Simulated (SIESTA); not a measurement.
## A series of single points on IrRu

System: IrRu (P-6m2, 2 atoms in the cell).
Method: Kohn-Sham DFT of a periodic cell, PBEsol, PseudoDojo 0.4 standard, converted to PSML, no spin polarisation (SIESTA 5.4.2).

The 7 runs differ only in the geometry, by an even scaling of the cell at fixed fractional positions. The structure derives from a Materials Project entry.

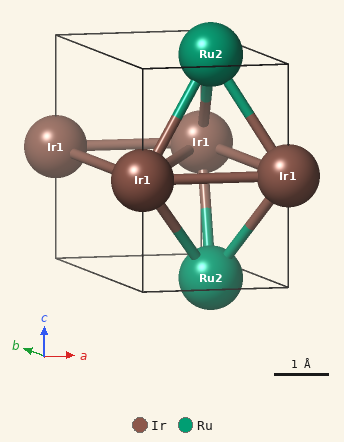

Figure 1. The structure of run 4 (ball-and-stick view of the cell of the calculation, seen at an oblique angle; atoms are numbered from 1 in the order of the input). An atom can appear more than once, as a periodic image.

### Input of run 4
```
SystemName                      IrRu
SystemLabel                     IrRu
NumberOfSpecies                 2
NumberOfAtoms                   2
%block ChemicalSpeciesLabel
  1  77 Ir
  2  44 Ru
%endblock ChemicalSpeciesLabel

LatticeConstant                 1.0 Ang
%block LatticeVectors
     2.7249110840     0.0000000000     0.0000000000
    -1.3624555420     2.3598422218     0.0000000000
     0.0000000000     0.0000000000     4.3306976446
%endblock LatticeVectors
AtomicCoordinatesFormat         Fractional
%block AtomicCoordinatesAndAtomicSpecies
     0.0000000000     0.0000000000     0.5000000000  1  Ir
     0.6666666667     0.3333333333     0.0000000000  2  Ru
%endblock AtomicCoordinatesAndAtomicSpecies

%block kgrid.MonkhorstPack
   11   0   0  0.0
    0  11   0  0.0
    0   0   6  0.0
%endblock kgrid.MonkhorstPack
XC.Functional                   GGA
XC.Authors                      PBEsol
PAO.BasisSize                   DZP
PAO.EnergyShift                 0.003 Ry
Mesh.Cutoff                     800 Ry
OccupationFunction              FD
ElectronicTemperature           0.05 eV
MaxSCFIterations                120
SCF.MustConverge                false
SCF.Mixer.Method                Pulay
SCF.Mixer.Weight                0.25
SCF.Mixer.History               8
SCF.DM.Tolerance                5.0e-05
SCF.H.Tolerance                 1.0e-03 eV
WriteForces                     true
Charge.Mulliken                 end
%block PAO.Basis
  Ir 5
  n=5 0 2
    2.799 0.000
  n=6 0 2
    6.762 0.000
  n=5 1 2
    3.326 0.000
  n=6 1 1
    6.762
  n=5 2 2
    5.613 0.000
  Ru 5
  n=4 0 2
    3.003 0.000
  n=5 0 2
    8.548 0.000
  n=4 1 2
    3.442 0.000
  n=5 1 1
    8.548
  n=4 2 2
    5.925 0.000
%endblock PAO.Basis
```

Command:
```bash
siesta < IrRu.fdf > IrRu.out 2>&1
```

Lattice vectors (Å) and fractional positions of run 4:
```
   2.724911    0.000000    0.000000
  -1.362456    2.359842    0.000000
   0.000000    0.000000    4.330698
Ir  0.000000  0.000000  0.500000
Ru  0.666667  0.333333  0.000000
```

Run 5 differs from it as follows:
```diff
-     2.7249110840     0.0000000000     0.0000000000
-    -1.3624555420     2.3598422218     0.0000000000
-     0.0000000000     0.0000000000     4.3306976446
+     2.7429573787     0.0000000000     0.0000000000
+    -1.3714786893     2.3754707714     0.0000000000
+     0.0000000000     0.0000000000     4.3593785973
```

### Results, with one run withheld

```tsv
run	volume per atom (Å³)	free energy per atom, from the lowest run given (meV)	pressure (GPa)
1	13.089	52.63	24.04
2	13.367	19.75	14.11
3	13.645	2.76	5.57
4	13.924	0.00	−2.14
5	14.202	?	?
6	14.481	30.58	−14.88
7	14.759	61.16	−20.23
```

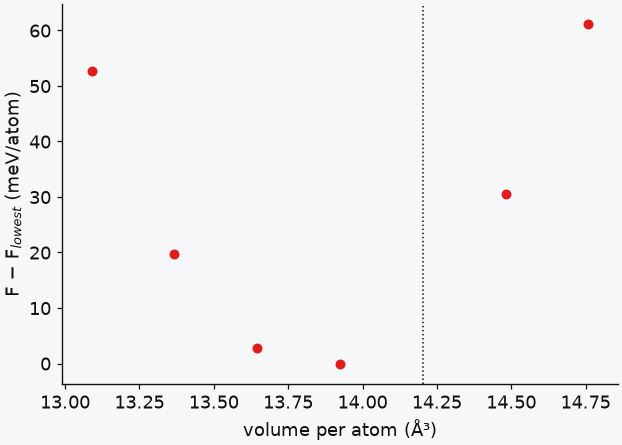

Figure 2. Free energy per atom of the runs given; the dotted line marks run 5.

Fit the runs given and predict run 5.

A cubic polynomial in V^(−2/3) (the Birch–Murnaghan form), fitted to the 6 runs given, misses them by at most 0.03 meV per atom. With x = V^(−2/3) − 0.17334 Å⁻², it reads F = −0.54831 − 283.12 x + 1.1976e+06 x² + 3.7921e+06 x³ (meV per atom). At run 5 it gives 9.71 meV per atom, and the run itself gives 9.74. The slope of the fit gives a pressure −dF/dV of −8.92 GPa there, and the run prints −8.90 GPa. The fit has its minimum at 13.842 Å³ per atom, where V d²F/dV² gives 371 GPa. Cell shape and fractional positions are held, so this is the stiffness under even scaling; the relaxed bulk modulus wasn't computed.

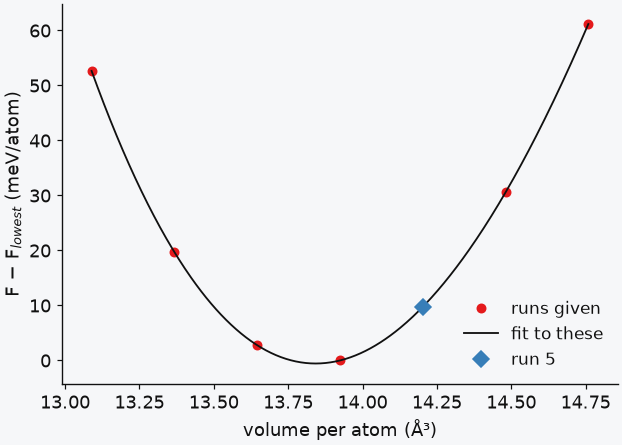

Figure 3. The fit and the withheld run.

### Some lines of the output (run 5)
```
[...]
outcell: Cell volume (Ang**3)        :     28.4049
stepf: Fermi-Dirac step function
siesta: Etot    =     -5873.199556
siesta: FreeEng =     -5873.213335
        iscf     Eharris(eV)        E_KS(eV)     FreeEng(eV)     dDmax    Ef(eV) dHmax(eV)
siesta: E_KS(eV) =            -5877.7316
siesta: E_KS - E_eggbox =     -5877.7316
siesta: Etot    =     -5877.731584
siesta: FreeEng =     -5877.743167
siesta:         Fermi =      -3.798202
siesta: Cell volume =         28.404905 Ang**3
    Orbital volume contribution        =           2.173060 eV
```

Notes on the run: xc_check: WARNING: Pseudopotential generated with GGA PBE functional. Points of doubt noted for this run: mulliken charges of long orbitals; valence orbitals made in semicore potential. Spin–orbit coupling is left out, which matters for Ir. With a small basis of atomic orbitals these values can differ much from converged plane-wave results.

Cost: 7 timed runs behind this (PBEsol single point; inputs of 2 atoms) took 76 to 92 s of wall time each (median 81 s), on one thread of Arm Neoverse V1. The hosts were shared with other jobs.
